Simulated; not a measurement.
# C₄H₁₂Al₂F₂: one molecule under many settings

How do the results and run time of C₄H₁₂Al₂F₂ respond when the settings are drawn wide?

Computed with an electronic-structure code, Gaussian basis. Level: the settings change from run to run.

1 further run of the same task is left out (it didn't finish).

### Step 1. The molecule

An earlier PBE0-D4 in a triple-zeta def2 set relaxation fixed the geometry.

20 atoms, charge 0, spin multiplicity 1.

Atoms are counted from 1 here; the program's logs count them from 0.

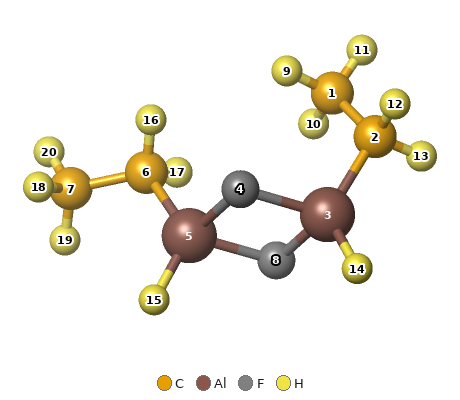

The structure; carbon amber, aluminium brown, fluorine grey, hydrogen yellow; atoms are numbered from 1 in the order of the file.

Coordinates:

```xyz
20
charge 0, multiplicity 1
C     2.40122   -0.10217    0.44405
C     2.51018   -1.03607   -0.76291
Al    0.83935   -1.42448   -1.67948
F    -0.49132   -1.75737   -0.46328
Al   -1.49116   -0.23365   -0.66963
C    -1.35770    0.92530    0.89158
C    -2.68848    1.51824    1.36070
F    -0.15099    0.10581   -1.87481
H     1.74185   -0.51170    1.21432
H     1.99616    0.87442    0.16475
H     3.37208    0.07664    0.91545
H     2.96096   -1.99016   -0.46004
H     3.21189   -0.62004   -1.49758
H     0.62317   -2.34233   -2.94350
H    -2.80528   -0.59545   -1.46455
H    -0.89187    0.35850    1.70728
H    -0.64707    1.73064    0.66770
H    -3.40714    0.73945    1.63077
H    -3.16016    2.12373    0.58172
H    -2.56569    2.16073    2.23745
```

### Step 2. r2SCAN0/cc-pVTZ-DK

Input file in.yaml:

```yaml
crystal:
  periodic: [false, false, false]
  atoms:
    - {symbol: C, position_ang: [2.401222, -0.102167, 0.444050]}
    - {symbol: C, position_ang: [2.510181, -1.036067, -0.762913]}
    - {symbol: Al, position_ang: [0.839349, -1.424484, -1.679478]}
    - {symbol: F, position_ang: [-0.491316, -1.757372, -0.463276]}
    - {symbol: Al, position_ang: [-1.491161, -0.233653, -0.669630]}
    - {symbol: C, position_ang: [-1.357698, 0.925299, 0.891575]}
    - {symbol: C, position_ang: [-2.688476, 1.518237, 1.360703]}
    - {symbol: F, position_ang: [-0.150987, 0.105813, -1.874805]}
    - {symbol: H, position_ang: [1.741846, -0.511702, 1.214318]}
    - {symbol: H, position_ang: [1.996165, 0.874417, 0.164751]}
    - {symbol: H, position_ang: [3.372076, 0.076639, 0.915451]}
    - {symbol: H, position_ang: [2.960958, -1.990160, -0.460045]}
    - {symbol: H, position_ang: [3.211891, -0.620043, -1.497580]}
    - {symbol: H, position_ang: [0.623168, -2.342326, -2.943497]}
    - {symbol: H, position_ang: [-2.805278, -0.595446, -1.464549]}
    - {symbol: H, position_ang: [-0.891874, 0.358496, 1.707284]}
    - {symbol: H, position_ang: [-0.647074, 1.730642, 0.667699]}
    - {symbol: H, position_ang: [-3.407143, 0.739450, 1.630774]}
    - {symbol: H, position_ang: [-3.160164, 2.123726, 0.581720]}
    - {symbol: H, position_ang: [-2.565685, 2.160730, 2.237450]}
basis:
  gaussian: {orbitals: cc-pVTZ-DK}
hamiltonian: {xc: {name: r2SCAN0}}
output: {forces: true}
```

On the command line:

```
$ dft run in.yaml --threads 2 --pin off --events-out ev --progress --plain --max-ram 22528MiB --backend cuda --devices 0, --max-vram 18GiB
```

Output:

```text
Functional definition: r2SCAN0
  name "r2SCAN0"
  cite "Bursch, Neugebauer, Ehlert & Grimme, J. Chem. Phys. 156, 134105 (2022) doi:10.1063/5.0086040"
  cite "Furness, Kaplan, Ning, Perdew & Sun, J. Phys. Chem. Lett. 11, 8208 (2020) doi:10.1021/acs.jpclett.0c02405"
  cite "Furness, Kaplan, Ning, Perdew & Sun, J. Phys. Chem. Lett. 11, 9248 (2020) doi:10.1021/acs.jpclett.0c03077"
  parent r2scan
  parameter a = 0.25
  parameter k0 = 0.174
  parameter k1 = 0.065
  parameter a1 = 4.9479
  exchange = (1 - a)*r2scan_x(k0 = k0, k1 = k1, a1 = a1) + a*exact_x
  correlation = r2scan_c
2282 factors; their error is unknown
mean field evaluation 1: about -22989.4173 eV, gradient 8.3e1 eV
mean field evaluation 2: about -22984.4092 eV, gradient 9.3e1 eV
mean field evaluation 4: about -23003.9190 eV, gradient 1.5e0 eV
mean field evaluation 8: about -23004.0216 eV, gradient 8.5e-2 eV
mean field evaluation 16: about -23004.0217 eV, gradient 3.1e-5 eV
mean field -23004.02165515 eV, -845.3822031408 hartree, gradient 3.1e-5 eV, S^2 0.000000; 0 other end points of the search recorded, 0 dependent functions left out
the calculation of the forces begins
reference -23004.02167049 eV, -845.3822037044 hartree; 40, 40 occupied and 376, 376 virtual orbitals, 2282 factors
Total energy: -23004.02167049 eV, -845.3822037044 hartree
Relativity: scalar
Atom 0 at     2.401222    -0.102167     0.444050 Å, force     0.002709     0.081686     0.108759 eV/Å
Atom 1 at     2.510181    -1.036067    -0.762913 Å, force     0.081809    -0.072287    -0.076020 eV/Å
Atom 2 at     0.839349    -1.424484    -1.679478 Å, force     0.047493    -0.036096    -0.036413 eV/Å
Atom 3 at    -0.491316    -1.757372    -0.463276 Å, force     0.020268     0.085087    -0.055420 eV/Å
Atom 4 at    -1.491161    -0.233653    -0.669630 Å, force    -0.071384     0.021425     0.009459 eV/Å
Atom 5 at    -1.357698     0.925299     0.891575 Å, force     0.131794    -0.004642     0.025528 eV/Å
Atom 6 at    -2.688476     1.518237     1.360703 Å, force    -0.119873     0.063065     0.055270 eV/Å
Atom 7 at    -0.150987     0.105813    -1.874805 Å, force    -0.007709    -0.078013     0.067825 eV/Å
Atom 8 at     1.741846    -0.511702     1.214318 Å, force     0.102377     0.059011    -0.129566 eV/Å
Atom 9 at     1.996165     0.874417     0.164751 Å, force     0.061886    -0.159739     0.036205 eV/Å
Atom 10 at     3.372076     0.076639     0.915451 Å, force    -0.162863    -0.026636    -0.074764 eV/Å
Atom 11 at     2.960958    -1.990160    -0.460045 Å, force    -0.055946     0.157129    -0.037531 eV/Å
Atom 12 at     3.211891    -0.620043    -1.497580 Å, force    -0.095918    -0.061032     0.127771 eV/Å
Atom 13 at     0.623168    -2.342326    -2.943497 Å, force    -0.000340     0.055068     0.072754 eV/Å
Atom 14 at    -2.805278    -0.595446    -1.464549 Å, force     0.076102     0.012679     0.036049 eV/Å
Atom 15 at    -0.891874     0.358496     1.707284 Å, force    -0.077002     0.100207    -0.113187 eV/Å
Atom 16 at    -0.647074     1.730642     0.667699 Å, force    -0.115364    -0.114813     0.048821 eV/Å
Atom 17 at    -3.407143     0.739450     1.630774 Å, force     0.123292     0.127164    -0.046357 eV/Å
Atom 18 at    -3.160164     2.123726     0.581720 Å, force     0.082386    -0.102374     0.127517 eV/Å
Atom 19 at    -2.565685     2.160730     2.237450 Å, force    -0.023719    -0.106890    -0.146700 eV/Å
Dipole moment:     0.166996     0.110381     0.186114 e Å
```

Wall time 3.4 s (1 × H100 (card shared with other runs) with 2 threads of AMD EPYC 7R13, shared host).

Largest force 0.183 eV/Å, dipole 1.31 D.

### Step 3. PBE-QIDH/def2-SVP

This run has finite nuclei.

Changes to in.yaml since step 2:

```diff
@@ -24,4 +24,3 @@
 basis:
-  gaussian: {orbitals: cc-pVTZ-DK}
-hamiltonian: {xc: {name: r2SCAN0}}
-output: {forces: true}
+  gaussian: {orbitals: def2-SVP, nuclear_model: gaussian}
+hamiltonian: {xc: {name: PBE-QIDH}}
```

On the command line:

```
$ dft run in.yaml --threads 2 --pin off --events-out ev --progress --plain --max-ram 22528MiB --backend cpu
```

Output:

```text
Functional definition: PBE-QIDH
  name "PBE-QIDH"
  cite "Brémond, Sancho-García, Pérez-Jiménez & Adamo, J. Chem. Phys. 141, 031101 (2014) doi:10.1063/1.4890314"
  cite "Perdew, Burke & Ernzerhof, Phys. Rev. Lett. 77, 3865 (1996) doi:10.1103/PhysRevLett.77.3865"
  parameter a = 3^(-1/3)
  parameter c = 1/3
  exchange = (1 - a)*pbe_x + a*exact_x
  correlation = (1 - c)*pbe_c + c*(mp2_os + mp2_ss)
1773 factors; integrals over basis functions are off by at most 1.4e-3 eV
mean field evaluation 1: about -22923.0932 eV, gradient 5.2e1 eV
mean field evaluation 2: about -22923.0992 eV, gradient 5.2e1 eV
mean field evaluation 4: about -22929.2960 eV, gradient 2.8e0 eV
mean field evaluation 8: about -22929.3177 eV, gradient 3.1e-2 eV
mean field evaluation 16: about -22929.3177 eV, gradient 1.1e-5 eV
mean field -22929.31774705 eV, -842.6368851544 hartree, gradient 1.4e-6 eV, S^2 0.000000; 0 other end points of the search recorded, 0 dependent functions left out
16 core orbitals not correlated: weight in the atoms' cores, before any rotation towards them, 1.000 or more for the frozen orbitals, at most 0.000 for the correlated occupied ones
reference -22929.31776401 eV, -842.6368857775 hartree; 24, 24 occupied and 140, 140 virtual orbitals, 1773 factors
second order -33.35020307 eV of doubles, -0.00000000 eV of singles
Total energy: -22940.43449836 eV, -843.0454182299 hartree
```

Wall time 7 s (2 threads of AMD EPYC 7R13, shared host).

### Step 4. r2SCAN/def2-TZVPD

This run has charge +1, multiplicity 2, atoms shaken by 0.15 Å, D4 dispersion.

Input file in.yaml:

```yaml
crystal:
  periodic: [false, false, false]
  atoms:
    - {symbol: C, position_ang: [2.134607, -0.116667, 0.610946]}
    - {symbol: C, position_ang: [2.648495, -0.791235, -0.615504]}
    - {symbol: Al, position_ang: [0.712996, -1.604096, -1.686545]}
    - {symbol: F, position_ang: [-0.506846, -1.652126, -0.226681]}
    - {symbol: Al, position_ang: [-1.274880, -0.412818, -0.774298]}
    - {symbol: C, position_ang: [-1.411011, 0.873080, 0.820863]}
    - {symbol: C, position_ang: [-2.632160, 1.442953, 1.312680]}
    - {symbol: F, position_ang: [-0.043870, 0.069414, -1.817987]}
    - {symbol: H, position_ang: [1.431613, -0.444435, 0.983238]}
    - {symbol: H, position_ang: [2.186229, 0.739811, 0.416832]}
    - {symbol: H, position_ang: [3.664377, 0.141657, 1.086748]}
    - {symbol: H, position_ang: [2.863318, -2.025985, -0.417917]}
    - {symbol: H, position_ang: [3.244440, -0.651547, -1.719928]}
    - {symbol: H, position_ang: [1.005402, -2.402113, -3.219323]}
    - {symbol: H, position_ang: [-2.925169, -0.698258, -1.423116]}
    - {symbol: H, position_ang: [-0.580030, 0.159390, 1.423298]}
    - {symbol: H, position_ang: [-0.642840, 1.633485, 0.678025]}
    - {symbol: H, position_ang: [-3.539368, 0.579444, 1.332623]}
    - {symbol: H, position_ang: [-3.070472, 2.089078, 0.782198]}
    - {symbol: H, position_ang: [-2.696152, 1.980940, 2.368722]}
basis:
  gaussian: {orbitals: def2-TZVPD}
total_charge: 1
magnetization: {spin_polarized: true, initial_magnetization: 1}
hamiltonian: {xc: {name: r2SCAN}, dispersion: d4}
output: {forces: true}
```

On the command line:

```
$ dft run in.yaml --threads 2 --pin off --events-out ev --progress --plain --max-ram 22528MiB --backend cuda --devices 0, --max-vram 18GiB
```

Output:

```text
Functional definition: r2SCAN
  name "r2SCAN"
  cite "Furness, Kaplan, Ning, Perdew & Sun, J. Phys. Chem. Lett. 11, 8208 (2020) doi:10.1021/acs.jpclett.0c02405"
  cite "Furness, Kaplan, Ning, Perdew & Sun, J. Phys. Chem. Lett. 11, 9248 (2020) doi:10.1021/acs.jpclett.0c03077"
  parent r2scan
  parameter k0 = 0.174
  parameter k1 = 0.065
  parameter a1 = 4.9479
  exchange = r2scan_x(k0 = k0, k1 = k1, a1 = a1)
  correlation = r2scan_c
2230 factors; their error is unknown
mean field evaluation 1: about -22914.9033 eV, gradient 9.5e1 eV
mean field evaluation 2: about -22575.5099 eV, gradient 2.0e2 eV
mean field evaluation 4: about -22949.6250 eV, gradient 3.1e1 eV
mean field evaluation 8: about -22955.7744 eV, gradient 8.3e0 eV
mean field evaluation 16: about -22956.4806 eV, gradient 9.8e-1 eV
mean field evaluation 32: about -22956.3651 eV, gradient 5.2e-5 eV
mean field -22956.44201928 eV, -843.6336837731 hartree, gradient 2.3e-5 eV, S^2 0.777088; 3 other end points of the search recorded, 0 dependent functions left out
the calculation of the forces begins
reference -22956.44204896 eV, -843.6336848641 hartree; 40, 39 occupied and 382, 383 virtual orbitals, 2230 factors
Total energy: -22956.56298872 eV, -843.6381293181 hartree
Atom 0 at     2.134607    -0.116667     0.610946 Å, force    16.779838    -4.608711    -7.082016 eV/Å
Atom 1 at     2.648495    -0.791235    -0.615504 Å, force    -0.580202    -5.906028    -2.529862 eV/Å
Atom 2 at     0.712996    -1.604096    -1.686545 Å, force     2.855890    -0.051984    -1.174957 eV/Å
Atom 3 at    -0.506846    -1.652126    -0.226681 Å, force     3.866843    -5.341026     0.593429 eV/Å
Atom 4 at    -1.274880    -0.412818    -0.774298 Å, force    -8.965394     6.492138     0.515602 eV/Å
Atom 5 at    -1.411011     0.873080     0.820863 Å, force     4.837499    -1.668297    -0.337747 eV/Å
Atom 6 at    -2.632160     1.442953     1.312680 Å, force    -1.746878    -6.428969     6.923679 eV/Å
Atom 7 at    -0.043870     0.069414    -1.817987 Å, force     1.339153    -0.590608    -1.214897 eV/Å
Atom 8 at     1.431613    -0.444435     0.983238 Å, force   -11.585958    -6.421833     8.002400 eV/Å
Atom 9 at     2.186229     0.739811     0.416832 Å, force    -0.434887    13.289840    -2.309130 eV/Å
Atom 10 at     3.664377     0.141657     1.086748 Å, force    -3.121532    -0.958314     0.264942 eV/Å
Atom 11 at     2.863318    -2.025985    -0.417917 Å, force    -0.538742     2.974674    -0.356411 eV/Å
Atom 12 at     3.244440    -0.651547    -1.719928 Å, force    -1.428545     0.901075     3.656093 eV/Å
Atom 13 at     1.005402    -2.402113    -3.219323 Å, force    -0.639773     0.625272     1.796306 eV/Å
Atom 14 at    -2.925169    -0.698258    -1.423116 Å, force     2.024515    -0.011147     0.314238 eV/Å
Atom 15 at    -0.580030     0.159390     1.423298 Å, force    -2.869580     1.094636    -0.228430 eV/Å
Atom 16 at    -0.642840     1.633485     0.678025 Å, force    -0.029728     0.732192    -0.717482 eV/Å
Atom 17 at    -3.539368     0.579444     1.332623 Å, force     2.274126     2.000209     0.431942 eV/Å
Atom 18 at    -3.070472     2.089078     0.782198 Å, force    -2.698230     5.301265    -4.971426 eV/Å
Atom 19 at    -2.696152     1.980940     2.368722 Å, force     0.661584    -1.424384    -1.576272 eV/Å
Dipole moment:     1.110850    -0.340731    -0.137765 e Å
```

Run time: 12 s. Hardware: 1 × H100 (card shared with other runs) with 2 threads of AMD EPYC 7R13, shared host; peak host memory 1.1 GiB.

Largest force 18.787 eV/Å, ⟨S²⟩ 0.777.

### Step 5. wPBEh/cc-pVTZ

Options: coordinates scaled by 0.92.

Input file in.yaml:

```yaml
crystal:
  periodic: [false, false, false]
  atoms:
    - {symbol: C, position_ang: [2.209125, -0.093993, 0.408526]}
    - {symbol: C, position_ang: [2.309366, -0.953181, -0.701880]}
    - {symbol: Al, position_ang: [0.772201, -1.310525, -1.545120]}
    - {symbol: F, position_ang: [-0.452011, -1.616782, -0.426214]}
    - {symbol: Al, position_ang: [-1.371868, -0.214961, -0.616059]}
    - {symbol: C, position_ang: [-1.249082, 0.851275, 0.820249]}
    - {symbol: C, position_ang: [-2.473398, 1.396778, 1.251847]}
    - {symbol: F, position_ang: [-0.138908, 0.097348, -1.724821]}
    - {symbol: H, position_ang: [1.602498, -0.470766, 1.117172]}
    - {symbol: H, position_ang: [1.836472, 0.804464, 0.151571]}
    - {symbol: H, position_ang: [3.102310, 0.070508, 0.842215]}
    - {symbol: H, position_ang: [2.724081, -1.830947, -0.423241]}
    - {symbol: H, position_ang: [2.954940, -0.570440, -1.377774]}
    - {symbol: H, position_ang: [0.573315, -2.154940, -2.708017]}
    - {symbol: H, position_ang: [-2.580856, -0.547810, -1.347385]}
    - {symbol: H, position_ang: [-0.820524, 0.329816, 1.570701]}
    - {symbol: H, position_ang: [-0.595308, 1.592191, 0.614283]}
    - {symbol: H, position_ang: [-3.134571, 0.680294, 1.500312]}
    - {symbol: H, position_ang: [-2.907351, 1.953828, 0.535182]}
    - {symbol: H, position_ang: [-2.360430, 1.987872, 2.058454]}
basis:
  gaussian: {orbitals: cc-pVTZ}
hamiltonian: {xc: {name: wPBEh}}
```

Same command.

Output:

```text
Functional definition: wPBEh
  name "wPBEh"
  cite "Heyd, Scuseria & Ernzerhof, J. Chem. Phys. 118, 8207 (2003) doi:10.1063/1.1564060"
  cite "Krukau, Vydrov, Izmaylov & Scuseria, J. Chem. Phys. 125, 224106 (2006) doi:10.1063/1.2404663"
  cite "Heyd & Scuseria, J. Chem. Phys. 120, 7274 (2004) doi:10.1063/1.1668634"
  cite "Ernzerhof & Perdew, J. Chem. Phys. 109, 3313 (1998) doi:10.1063/1.476928"
  cite "Perdew, Burke & Ernzerhof, Phys. Rev. Lett. 77, 3865 (1996) doi:10.1103/PhysRevLett.77.3865"
  parent pbe
  parameter a = 0.25
  parameter omega = 0.11/bohr
  exchange = wpbe_x - a*pbe_x_sr(omega) + a*exact_x_sr(omega)
  correlation = pbe_c
2274 factors; their error is unknown
162 factors; integrals over basis functions are off by at most 3.2e-7 eV
mean field evaluation 1: about -22939.7861 eV, gradient 1.0e2 eV
mean field evaluation 2: about -22924.3136 eV, gradient 1.3e2 eV
mean field evaluation 4: about -22962.2505 eV, gradient 3.4e0 eV
mean field evaluation 8: about -22962.2850 eV, gradient 5.9e-2 eV
mean field evaluation 16: about -22962.3096 eV, gradient 3.9e-5 eV
mean field -22962.30960954 eV, -843.8493137383 hartree, gradient 3.9e-5 eV, S^2 0.000000; 0 other end points of the search recorded, 0 dependent functions left out
reference -22962.30967029 eV, -843.8493159708 hartree; 40, 40 occupied and 376, 376 virtual orbitals, 2274 factors
Total energy: -22962.30967029 eV, -843.8493159708 hartree
```

Wall time 3.2 s (1 × H100 (card shared with other runs) with 2 threads of AMD EPYC 7R13, shared host).

### Step 6. rPW86-PBE/def2-SVP

Set apart from the defaults: a grid of angular degree 11, D4 dispersion.

Input file in.yaml:

```yaml
crystal:
  periodic: [false, false, false]
  atoms:
    - {symbol: C, position_ang: [2.401222, -0.102167, 0.444050]}
    - {symbol: C, position_ang: [2.510181, -1.036067, -0.762913]}
    - {symbol: Al, position_ang: [0.839349, -1.424484, -1.679478]}
    - {symbol: F, position_ang: [-0.491316, -1.757372, -0.463276]}
    - {symbol: Al, position_ang: [-1.491161, -0.233653, -0.669630]}
    - {symbol: C, position_ang: [-1.357698, 0.925299, 0.891575]}
    - {symbol: C, position_ang: [-2.688476, 1.518237, 1.360703]}
    - {symbol: F, position_ang: [-0.150987, 0.105813, -1.874805]}
    - {symbol: H, position_ang: [1.741846, -0.511702, 1.214318]}
    - {symbol: H, position_ang: [1.996165, 0.874417, 0.164751]}
    - {symbol: H, position_ang: [3.372076, 0.076639, 0.915451]}
    - {symbol: H, position_ang: [2.960958, -1.990160, -0.460045]}
    - {symbol: H, position_ang: [3.211891, -0.620043, -1.497580]}
    - {symbol: H, position_ang: [0.623168, -2.342326, -2.943497]}
    - {symbol: H, position_ang: [-2.805278, -0.595446, -1.464549]}
    - {symbol: H, position_ang: [-0.891874, 0.358496, 1.707284]}
    - {symbol: H, position_ang: [-0.647074, 1.730642, 0.667699]}
    - {symbol: H, position_ang: [-3.407143, 0.739450, 1.630774]}
    - {symbol: H, position_ang: [-3.160164, 2.123726, 0.581720]}
    - {symbol: H, position_ang: [-2.565685, 2.160730, 2.237450]}
basis:
  gaussian: {orbitals: def2-SVP, final_grid: {core_spheres: 5, valence_spheres: 4, degree: 11}}
hamiltonian: {xc: {name: rPW86-PBE}, dispersion: d4}
```

On the command line:

```
$ dft run in.yaml --threads 2 --pin off --events-out ev --progress --plain --max-ram 22528MiB --backend cpu
```

Output:

```text
Functional definition: rPW86-PBE
  name "rPW86-PBE"
  cite "Murray, Lee & Langreth, J. Chem. Theory Comput. 5, 2754 (2009) doi:10.1021/ct900365q"
  cite "Perdew, Burke & Ernzerhof, Phys. Rev. Lett. 77, 3865 (1996) doi:10.1103/PhysRevLett.77.3865"
  parent pbe
  exchange = rpw86_x
  correlation = pbe_c
2010 factors; their error is unknown
mean field evaluation 1: about -22975.1817 eV, gradient 9.9e1 eV
mean field evaluation 2: about -22930.6697 eV, gradient 1.6e2 eV
mean field evaluation 4: about -22998.8684 eV, gradient 5.4e0 eV
mean field evaluation 8: about -22999.0001 eV, gradient 1.3e0 eV
mean field evaluation 16: about -22998.9019 eV, gradient 3.1e-3 eV
mean field -22998.90193353 eV, -845.1940568415 hartree, gradient 3.0e-5 eV, S^2 0.000000; 0 other end points of the search recorded, 0 dependent functions left out
reference -22998.90199996 eV, -845.1940592830 hartree; 40, 40 occupied and 140, 140 virtual orbitals, 2010 factors
Total energy: -22999.41052920 eV, -845.2127473877 hartree
```

It took 1.9 s on 2 threads of AMD EPYC 7R13, shared host.

### Step 7. revPBE/cc-pVDZ

This run has D3(BJ) with three-body dispersion.

Changes to in.yaml since step 6:

```diff
@@ -24,3 +24,3 @@
 basis:
-  gaussian: {orbitals: def2-SVP, final_grid: {core_spheres: 5, valence_spheres: 4, degree: 11}}
-hamiltonian: {xc: {name: rPW86-PBE}, dispersion: d4}
+  gaussian: {orbitals: cc-pVDZ}
+hamiltonian: {xc: {name: revPBE}, dispersion: d3bjatm}
```

The command is unchanged.

Output:

```text
Functional definition: revPBE
  name "revPBE"
  cite "Zhang & Yang, Phys. Rev. Lett. 80, 890 (1998) doi:10.1103/PhysRevLett.80.890"
  cite "Perdew, Burke & Ernzerhof, Phys. Rev. Lett. 77, 3865 (1996) doi:10.1103/PhysRevLett.77.3865"
  parameter kappa = 1.245
  parameter beta = 0.06672455060314922
  exchange = pbe_x(kappa = kappa, mu = beta*pi^2/3)
  correlation = pbe_c(beta = beta)
2194 factors; their error is unknown
mean field evaluation 1: about -22950.1956 eV, gradient 9.2e1 eV
mean field evaluation 2: about -22914.8789 eV, gradient 1.4e2 eV
mean field evaluation 4: about -22970.5539 eV, gradient 5.1e0 eV
mean field evaluation 8: about -22970.6238 eV, gradient 3.1e-1 eV
mean field evaluation 16: about -22970.5328 eV, gradient 4.1e-4 eV
mean field -22970.53284392 eV, -844.1515120276 hartree, gradient 6.2e-5 eV, S^2 0.000000; 0 other end points of the search recorded, 0 dependent functions left out
reference -22970.53291405 eV, -844.1515146051 hartree; 40, 40 occupied and 140, 140 virtual orbitals, 2194 factors
Total energy: -22971.61048261 eV, -844.1911145192 hartree
```

Wall time 3.6 s (2 threads of AMD EPYC 7R13, shared host).

[end of part 1 of 2]
